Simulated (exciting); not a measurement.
# CdS (Greenockite): the Cd L₃ edge from the Bethe–Salpeter equation

How far do the exchange and direct terms reshape the Cd L₃ edge of CdS (Greenockite)?

Program: exciting sodium. Level of theory: X-ray absorption, core-level Bethe-Salpeter equation, exchange and statically screened direct term, Tamm-Dancoff, all-electron LAPW+lo PBE. Results are calculated unless marked as measured.

The database entry behind the starting cell differs from later determinations by our own check (about 0.35 % long), so it need not match the best structure at ambient conditions.

## 1. The starting structure

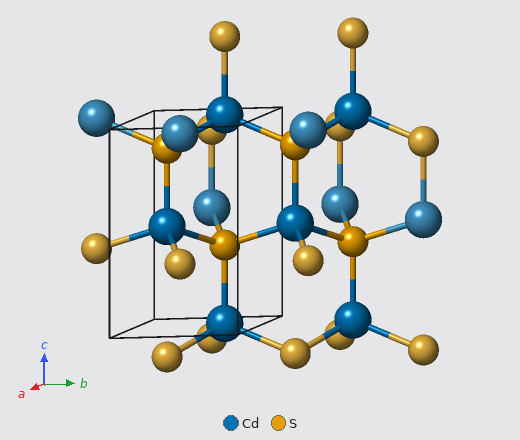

Start, viewed slightly off an axis; cadmium blue, sulfur orange. 1×2×1 cells are drawn. Some periodic images of atoms are drawn too.

Coordinates:

```xyz
4
Lattice="4.1500 0.0000 0.0000 -2.0750 3.5940 0.0000 0.0000 0.0000 6.7370" Properties=species:S:1:pos:R:3 pbc="T T T"
Cd    2.0750    1.1980    3.3685
Cd    0.0000    2.3960    0.0000
S     2.0750    1.1980    5.8949
S     0.0000    2.3960    2.5264
```

Differences between curves are given as r.m.s. difference over r.m.s. height.

## 2. The self-consistent potential

The species files are the program's own, with muffin-tin radii set in the input.

input.xml reads:

```
<input>
  <title>CdS</title>
  <structure speciespath="." autormt="false" epslat="1.0e-5">
    <crystal>
      <basevect>7.8423634158 0.0000000000 0.0000000000</basevect>
      <basevect>-3.9211817079 6.7916859437 0.0000000000</basevect>
      <basevect>0.0000000000 0.0000000000 12.7310848993</basevect>
    </crystal>
    <species speciesfile="Cd.xml" rmt="2.300">
      <atom coord="0.6666666667 0.3333333333 0.5000000000"/>
      <atom coord="0.3333333333 0.6666666667 0.0000000000"/>
    </species>
    <species speciesfile="S.xml" rmt="2.300">
      <atom coord="0.6666666667 0.3333333333 0.8750000000"/>
      <atom coord="0.3333333333 0.6666666667 0.3750000000"/>
    </species>
  </structure>
  <groundstate do="fromscratch" xctype="GGA_PBE" ngridk="4 4 2" rgkmax="7" gmaxvr="14" nempty="8" swidth="0.001" maxscl="100" epsengy="1e-5"/>
</input>
```

The run is started by

```console
> OMP_NUM_THREADS=1 mpirun -n 4 exciting
```

Numbers of over 12 decimals in the logs are rounded to 6 here.

What it wrote:

```text
EXCITING SODIUM started
********************************************************************************
* Ground-state run starting from atomic densities                              *
********************************************************************************
+ Starting initialization                                                      +
[... lattice and species ...]
 Spin treatment                             :    spin-unpolarised
 Number of Bravais lattice symmetries       :      24
[...]
valence-band maximum at    1      0.0000  0.0000  0.0000
     conduction-band minimum at    1      0.0000  0.0000  0.0000
+ Self-consistent loop stopped                                                 +
 STATE.OUT is written
********************************************************************************
* Groundstate module stopped                                                   *
********************************************************************************
 Total time spent (seconds)                 :        42.77
| EXCITING SODIUM stopped                                                      =
[key lines of the parts left out:]
Total energy                               :    -11990.49725369
Fermi energy                               :         0.11053863
```

Run time: 45 s. Hardware: 4 MPI ranks of Intel Xeon at 2.70GHz, shared host.

The mesh shows a gap of 1.16 eV. Core levels (Dirac, from the valence top):

| atom | level | energy (eV) |
| --- | --- | --- |
| Cd | 2s1/2 | -3930.2 |
| Cd | 2p1/2 | -3658.4 |
| Cd | 2p3/2 | -3466.0 |
| Cd | 3s1/2 | -728.9 |
| Cd | 3p1/2 | -620.0 |
| Cd | 3p3/2 | -585.6 |
| Cd | 3d3/2 | -393.0 |
| Cd | 3d5/2 | -386.0 |
| Cd | 4s1/2 | -101.3 |

## 3. A richer basis for the empty states

Each species file gets more local orbitals, built from u and its energy derivative at 0.15 Ha and u at 0.9 Ha.

input.xml is that of step 2.

SPECIES.xml, added lines reads:

```
<lo l="L">  <!-- L = 0, 1, 2 -->
  <wf matchingOrder="0" trialEnergy="0.1500" searchE="false"/>
  <wf matchingOrder="1" trialEnergy="0.1500" searchE="false"/>
  <wf matchingOrder="0" trialEnergy="0.9000" searchE="false"/>
</lo>
```

The run is started by

```console
> OMP_NUM_THREADS=1 mpirun -n 4 exciting
```

What it wrote:

```text
EXCITING SODIUM started
********************************************************************************
* Ground-state run starting from atomic densities                              *
********************************************************************************
+ Starting initialization                                                      +
[... lattice and species ...]
 Spin treatment                             :    spin-unpolarised
 Number of Bravais lattice symmetries       :      24
[...]
valence-band maximum at    1      0.0000  0.0000  0.0000
     conduction-band minimum at    1      0.0000  0.0000  0.0000
+ Self-consistent loop stopped                                                 +
 STATE.OUT is written
********************************************************************************
* Groundstate module stopped                                                   *
********************************************************************************
 Total time spent (seconds)                 :        37.24
| EXCITING SODIUM stopped                                                      =
[key lines of the parts left out:]
Total energy                               :    -11990.49850654
Fermi energy                               :         0.11102358
```

Elapsed: 39 s, on 4 MPI ranks.

Against the first ground state the total energy moves by -9 meV an atom and the gap by -0.01 eV.

## 4. Screening, kernels and BSE for Cd atom 1

The absorber has 4 S at 2.53 Å (tetrahedral, site symmetry 3m).

input.xml, as its differences from that of step 3:

```diff
@@ -17,3 +17,19 @@
   </structure>
-  <groundstate do="fromscratch" xctype="GGA_PBE" ngridk="4 4 2" rgkmax="7" gmaxvr="14" nempty="8" swidth="0.001" maxscl="100" epsengy="1e-5"/>
+  <groundstate do="skip" xctype="GGA_PBE" ngridk="4 4 2" rgkmax="7" gmaxvr="14" nempty="8" swidth="0.001" maxscl="100" epsengy="1e-5"/>
+  <xs xstype="BSE" ngridk="4 4 2" ngridq="4 4 2" vkloff="0.097 0.273 0.493" rgkmax="7" nempty="39" gqmax="3" lmaxapwwf="5" lmaxemat="3" broad="0.04594" tevout="true">
+    <energywindow intv="126.972 128.589" points="440"/>
+    <screening screentype="full" nempty="65"/>
+    <BSE xas="true" xasspecies="1" xasatom="1" xasedge="L3" bsetype="singlet" nstlxas="1 35"/>
+    <qpointset>
+      <qpoint>0 0 0</qpoint>
+    </qpointset>
+    <plan>
+      <doonly task="xsgeneigvec"/>
+      <doonly task="writepmatxs"/>
+      <doonly task="scrgeneigvec"/>
+      <doonly task="scrwritepmat"/>
+      <doonly task="screen"/>
+      <doonly task="scrcoulint"/>
+    </plan>
+  </xs>
 </input>
```

input.xml for the exchange start (cutoff and plan only) reads:

```
  gqmax="2"
  <plan>
    <doonly task="exccoulint"/>
  </plan>
```

input.xml for the last start (plan only) reads:

```
  <plan>
    <doonly task="bse"/>
  </plan>
```

The run is started by

```console
> OMP_NUM_THREADS=1 mpirun -n 4 exciting
> OMP_NUM_THREADS=1 mpirun -n 4 exciting
> OMP_NUM_THREADS=4 exciting
```

What it wrote:

```text
| EXCITING SODIUM started for task xsgeneigvec ( 301)                          =
One-shot GS runs for BSE calculations
One-shot GS runs for k+qmt/2 grids
Info(xsgeneigvec): Generating eigenvectors for Q-point      1
Info(xsgeneigvec): Generation of eigenvectors finished
| EXCITING SODIUM started for task writepmatxs ( 320)                          =
Info(writepmatxs): Momentum matrix elements finished
| EXCITING SODIUM started for task scrgeneigvec ( 401)                         =
One-shot GS runs for BSE calculations
One-shot GS runs for k+qmt/2 grids
[...]
Info(setup_bse_block): Setting up RR part of hamiltonian
Info(setup_bse_block): Singlet spin state
Info(bse): Diagonalizing RR Hamiltonian (TDA)
Info(bse): Invoking Lapack routine ZHEEVR
      4480 eigen solutions found in the interval:
         i1=       1 i2=    4480
Info(bse): Writing excition energies and oscillator strengths to text file.
Info(makespectrum_dist): Making spectrum using formula for coupling with time reversed AR basis.
Info(makespectrum_dist): Using formalism for vanishing momentum transfer.
Info(writederived): Writing quantities derived from the macroscopic dielectric function.
Info(bselauncher): Spectrum finished for iqmt=  1
Info(bselauncher): All done for BSE type singlet
```

Run time: 19 min. Hardware: 4 MPI ranks.

Wall time by task: xsgeneigvec 5.8 s, writepmatxs 9.8 s, scrgeneigvec 4.4 s, scrwritepmat 7 s, screen 2.6 min, scrcoulint 4.1 min, exccoulint 9.9 min, bse 1.7 min.

The Cd L₃ spectrum of Cd atom 1 (energy from the Kohn–Sham onset, core level to the lowest empty state found on the meshes used, 3467.07 eV; the ground-state mesh sets it, and the shifted mesh has its lowest transition 1.12 eV above it; Im ε scaled to the maximum of the singlet run; cut below the end of the band set):

| E (eV) | isotropic | ε ⊥ c | ε ∥ c |
| --- | --- | --- | --- |
| -9.0 | 0.03 | 0.03 | 0.03 |
| -8.0 | 0.03 | 0.03 | 0.03 |
| -7.0 | 0.04 | 0.04 | 0.04 |
| -6.0 | 0.04 | 0.04 | 0.04 |
| -5.0 | 0.05 | 0.05 | 0.05 |
| -4.0 | 0.07 | 0.07 | 0.07 |
| -3.0 | 0.08 | 0.08 | 0.08 |
| -2.0 | 0.12 | 0.12 | 0.12 |
| -1.0 | 0.18 | 0.18 | 0.18 |
| 0.0 | 0.31 | 0.31 | 0.31 |
| 1.0 | 0.48 | 0.48 | 0.48 |
| 2.0 | 0.66 | 0.67 | 0.65 |
| 3.0 | 0.81 | 0.80 | 0.81 |
| 4.0 | 0.84 | 0.83 | 0.85 |
| 5.0 | 0.82 | 0.81 | 0.82 |
| 6.0 | 0.81 | 0.82 | 0.80 |
| 7.0 | 0.84 | 0.84 | 0.83 |
| 8.0 | 0.91 | 0.91 | 0.92 |
| 9.0 | 0.91 | 0.90 | 0.92 |
| 10.0 | 0.99 | 0.99 | 1.01 |
| 11.0 | 0.95 | 0.95 | 0.94 |
| 12.0 | 0.91 | 0.92 | 0.89 |
| 13.0 | 0.87 | 0.88 | 0.86 |
| 14.0 | 0.82 | 0.83 | 0.82 |
| 15.0 | 0.81 | 0.81 | 0.81 |
| 16.0 | 0.85 | 0.85 | 0.87 |
| 17.0 | 0.91 | 0.89 | 0.95 |
| 18.0 | 0.96 | 0.95 | 0.99 |
| 19.0 | 0.98 | 0.97 | 1.00 |
| 20.0 | 0.93 | 0.93 | 0.93 |

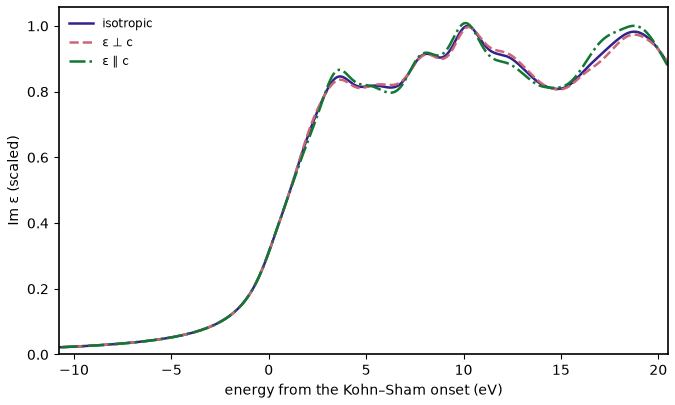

The Cd L₃ edge of Cd atom 1.

Maxima (height): 3.6 eV (0.85), 10.2 eV (1.00) and 18.8 eV (0.98).

The Hamiltonian has 4480 rows. The lowest groups of eigenvalues and the brightest ones, on the scale above (the program counts from the shifted mesh's onset, 1.12 eV higher). Core spinors bring spin-forbidden partners, so dark means forbidden by spin or by symmetry, and the shifted mesh splits states that symmetry would keep together:

| energy (eV) | states within 10 meV | relative strength |
| --- | --- | --- |
| 0.389 | 4 | 1.00 |
| 0.735 | 4 | 0.041 |
| 0.917 | 4 | 0.43 |
| 1.223 | 4 | 0.040 |
| 1.263 | 4 | 0.10 |
| 1.377 | 4 | 0.074 |
| 3.403 | 4 | 0.62 |
| 3.435 | 4 | 0.61 |
| 3.462 | 4 | 0.81 |
| 7.749 | 4 | 0.65 |
| 8.213 | 4 | 0.64 |
| 10.183 | 8 | 0.61 |

## 5. Independent particles

input.xml, as its differences from that of step 4:

```diff
@@ -21,3 +21,3 @@
     <screening screentype="full" nempty="65"/>
-    <BSE xas="true" xasspecies="1" xasatom="1" xasedge="L3" bsetype="singlet" nstlxas="1 35"/>
+    <BSE xas="true" xasspecies="1" xasatom="1" xasedge="L3" bsetype="IP" nstlxas="1 35"/>
     <qpointset>
@@ -26,8 +26,3 @@
     <plan>
-      <doonly task="xsgeneigvec"/>
-      <doonly task="writepmatxs"/>
-      <doonly task="scrgeneigvec"/>
-      <doonly task="scrwritepmat"/>
-      <doonly task="screen"/>
-      <doonly task="scrcoulint"/>
+      <doonly task="bse"/>
     </plan>
```

The run is started by

```console
> OMP_NUM_THREADS=4 exciting
```

What it wrote:

```text
| EXCITING SODIUM started for task bse ( 445)                                  =
Info(bselauncher): Init time:    0.625912
Info(bselauncher): Setting up and diagonalizing BSE Hamiltonian.
Info(bselauncher): Using momentum transfer vectors from list :   1 to  1
Info(bselauncher): Distributing qmt-points over   1 processes.
Info(bselauncher): BSE type: IP
Info(bselauncher): Momentum transfer list index: iqmt=  1
Info(bselauncher): Momentum transfer: vqmtl=   0.000   0.000   0.000
Info(bse): Inspecting occupations...
Info(setranges_modxs): Number of non-reduced k-points:       32
[...]
highest unoccupied state:  59
  Opening gap with a scissor of:      0.000/H      0.000/eV
Info(select_transitions): Number of participating transitions:    4480
Info(bse): Selecting transitions...
Info(bse):bsegap (eV):  3468.197975
Info(bse): IP requested, nothing much to do
Info(bse): Writing excition energies and oscillator strengths to text file.
Info(makespectrum_dist): Making spectrum using formula for coupling with time reversed AR basis.
Info(makespectrum_dist): Using formalism for vanishing momentum transfer.
Info(writederived): Writing quantities derived from the macroscopic dielectric function.
Info(bselauncher): Spectrum finished for iqmt=  1
Info(bselauncher): All done for BSE type IP
```

Run time: 3 s. Hardware: 4 threads.

Maxima (height): 13.0 eV (0.91); the curve is highest at the end of the window. The spectrum differs from the singlet run by 21 % r.m.s. Moving the earlier curve by +1.9 eV leaves 13 %. The highest maximum lies at 13.0 eV (0.91), against 10.2 eV (1.00).

## 6. Exchange alone

input.xml, as its differences from that of step 5:

```diff
@@ -21,3 +21,3 @@
     <screening screentype="full" nempty="65"/>
-    <BSE xas="true" xasspecies="1" xasatom="1" xasedge="L3" bsetype="IP" nstlxas="1 35"/>
+    <BSE xas="true" xasspecies="1" xasatom="1" xasedge="L3" bsetype="RPA" nstlxas="1 35"/>
     <qpointset>
```

The run is started by

```console
> OMP_NUM_THREADS=4 exciting
```

What it wrote:

```text
| EXCITING SODIUM started for task bse ( 445)                                  =
Info(bselauncher): Init time:    0.637962
Info(bselauncher): Setting up and diagonalizing BSE Hamiltonian.
Info(bselauncher): Using momentum transfer vectors from list :   1 to  1
Info(bselauncher): Distributing qmt-points over   1 processes.
Info(bselauncher): BSE type: RPA
Info(bselauncher): Momentum transfer list index: iqmt=  1
Info(bselauncher): Momentum transfer: vqmtl=   0.000   0.000   0.000
Info(bse): Inspecting occupations...
Info(setranges_modxs): Number of non-reduced k-points:       32
[...]
Info(setup_bse_block): Setting up RR part of hamiltonian
Info(setup_bse_block): Using RPA approximation
Info(bse): Diagonalizing RR Hamiltonian (TDA)
Info(bse): Invoking Lapack routine ZHEEVR
      4480 eigen solutions found in the interval:
         i1=       1 i2=    4480
Info(bse): Writing excition energies and oscillator strengths to text file.
Info(makespectrum_dist): Making spectrum using formula for coupling with time reversed AR basis.
Info(makespectrum_dist): Using formalism for vanishing momentum transfer.
Info(writederived): Writing quantities derived from the macroscopic dielectric function.
Info(bselauncher): Spectrum finished for iqmt=  1
Info(bselauncher): All done for BSE type RPA
```

Run time: 96 s. Hardware: 4 threads.

Maxima (height): 13.0 eV (0.91); the curve is highest at the end of the window. The spectrum is that of the independent-particle run within 1 %.

## 7. Direct term alone

input.xml, as its differences from that of step 6:

```diff
@@ -21,3 +21,3 @@
     <screening screentype="full" nempty="65"/>
-    <BSE xas="true" xasspecies="1" xasatom="1" xasedge="L3" bsetype="RPA" nstlxas="1 35"/>
+    <BSE xas="true" xasspecies="1" xasatom="1" xasedge="L3" bsetype="triplet" nstlxas="1 35"/>
     <qpointset>
```

The run is started by

```console
> OMP_NUM_THREADS=4 exciting
```

What it wrote:

```text
| EXCITING SODIUM started for task bse ( 445)                                  =
Info(bselauncher): Init time:    0.786298
Info(bselauncher): Setting up and diagonalizing BSE Hamiltonian.
Info(bselauncher): Using momentum transfer vectors from list :   1 to  1
Info(bselauncher): Distributing qmt-points over   1 processes.
Info(bselauncher): BSE type: triplet
Info(bselauncher): Momentum transfer list index: iqmt=  1
Info(bselauncher): Momentum transfer: vqmtl=   0.000   0.000   0.000
Info(bse): Inspecting occupations...
[...]
Info(setup_bse_block): Setting up RR part of hamiltonian
Info(setup_bse_block): Triplet spin state
Info(bse): Diagonalizing RR Hamiltonian (TDA)
Info(bse): Invoking Lapack routine ZHEEVR
      4480 eigen solutions found in the interval:
         i1=       1 i2=    4480
Info(bse): Writing excition energies and oscillator strengths to text file.
Info(makespectrum_dist): Making spectrum using formula for coupling with time reversed AR basis.
Info(makespectrum_dist): Using formalism for vanishing momentum transfer.
Info(writederived): Writing quantities derived from the macroscopic dielectric function.
Info(bselauncher): Spectrum finished for iqmt=  1
Info(bselauncher): All done for BSE type triplet
```

The job ended after 2.1 min (4 threads).

Maxima (height): 3.6 eV (0.85), 10.2 eV (1.00) and 18.8 eV (0.98). The spectrum is that of the singlet run within 1 %.

## 8. Broadening

Changed against the first singlet run: half width (eV) from 1.25 to 0.31.

input.xml, as its differences from that of step 7:

```diff
@@ -18,6 +18,6 @@
   <groundstate do="skip" xctype="GGA_PBE" ngridk="4 4 2" rgkmax="7" gmaxvr="14" nempty="8" swidth="0.001" maxscl="100" epsengy="1e-5"/>
-  <xs xstype="BSE" ngridk="4 4 2" ngridq="4 4 2" vkloff="0.097 0.273 0.493" rgkmax="7" nempty="39" gqmax="3" lmaxapwwf="5" lmaxemat="3" broad="0.04594" tevout="true">
+  <xs xstype="BSE" ngridk="4 4 2" ngridq="4 4 2" vkloff="0.097 0.273 0.493" rgkmax="7" nempty="39" gqmax="3" lmaxapwwf="5" lmaxemat="3" broad="0.01139" tevout="true">
     <energywindow intv="126.972 128.589" points="440"/>
     <screening screentype="full" nempty="65"/>
-    <BSE xas="true" xasspecies="1" xasatom="1" xasedge="L3" bsetype="triplet" nstlxas="1 35"/>
+    <BSE xas="true" xasspecies="1" xasatom="1" xasedge="L3" bsetype="singlet" nstlxas="1 35"/>
     <qpointset>
```

The run is started by

```console
> OMP_NUM_THREADS=4 exciting
```

What it wrote:

```text
| EXCITING SODIUM started for task bse ( 445)                                  =
Info(bselauncher): Init time:    0.982900
Info(bselauncher): Setting up and diagonalizing BSE Hamiltonian.
Info(bselauncher): Using momentum transfer vectors from list :   1 to  1
Info(bselauncher): Distributing qmt-points over   1 processes.
Info(bselauncher): BSE type: singlet
Info(bselauncher): Momentum transfer list index: iqmt=  1
Info(bselauncher): Momentum transfer: vqmtl=   0.000   0.000   0.000
Info(bse): Inspecting occupations...
[...]
Info(setup_bse_block): Setting up RR part of hamiltonian
Info(setup_bse_block): Singlet spin state
Info(bse): Diagonalizing RR Hamiltonian (TDA)
Info(bse): Invoking Lapack routine ZHEEVR
      4480 eigen solutions found in the interval:
         i1=       1 i2=    4480
Info(bse): Writing excition energies and oscillator strengths to text file.
Info(makespectrum_dist): Making spectrum using formula for coupling with time reversed AR basis.
Info(makespectrum_dist): Using formalism for vanishing momentum transfer.
Info(writederived): Writing quantities derived from the macroscopic dielectric function.
Info(bselauncher): Spectrum finished for iqmt=  1
Info(bselauncher): All done for BSE type singlet
```

Wall time 1.9 min (4 threads).

Against the singlet run the r.m.s. difference is 20 %. The highest maximum lies at 10.1 eV (1.61), against 10.2 eV (1.00). Only the width of each line changes; the area stays. A table step wider than the lines misses their tops.

| E (eV) | first run | this run |
| --- | --- | --- |
| -9.0 | 0.03 | 0.01 |
| -8.0 | 0.03 | 0.01 |
| -7.0 | 0.04 | 0.01 |
| -6.0 | 0.04 | 0.01 |
| -5.0 | 0.05 | 0.01 |
| -4.0 | 0.07 | 0.02 |
| -3.0 | 0.08 | 0.02 |
| -2.0 | 0.12 | 0.03 |
| -1.0 | 0.18 | 0.06 |
| 0.0 | 0.31 | 0.21 |
| 1.0 | 0.48 | 0.43 |
| 2.0 | 0.66 | 0.78 |
| 3.0 | 0.81 | 0.97 |
| 4.0 | 0.84 | 1.00 |
| 5.0 | 0.82 | 0.95 |
| 6.0 | 0.81 | 0.84 |
| 7.0 | 0.84 | 0.71 |
| 8.0 | 0.91 | 1.16 |
| 9.0 | 0.91 | 0.71 |
| 10.0 | 0.99 | 1.53 |
| 11.0 | 0.95 | 0.86 |
| 12.0 | 0.91 | 1.01 |
| 13.0 | 0.87 | 0.90 |
| 14.0 | 0.82 | 0.75 |
| 15.0 | 0.81 | 0.74 |
| 16.0 | 0.85 | 0.90 |
| 17.0 | 0.91 | 0.97 |
| 18.0 | 0.96 | 1.06 |
| 19.0 | 0.98 | 1.20 |
| 20.0 | 0.93 | 1.08 |

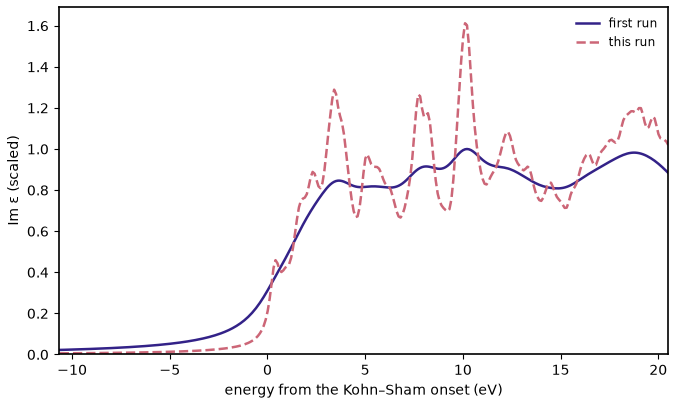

This run beside the first singlet run.

[end of part 1 of 2]

[Banner, clock and machine lines of the logs are left out without a mark of their own.]

[Logs are printed without paths, hosts, clocks, repeated set-up lines and the standing remarks that a program may print on its own settings, such as how far it seeks lower states.]

[Hosts, paths, dates, database ids (printed as entryN), source tags and the programs' standing remarks are cut or masked in the printed files.]
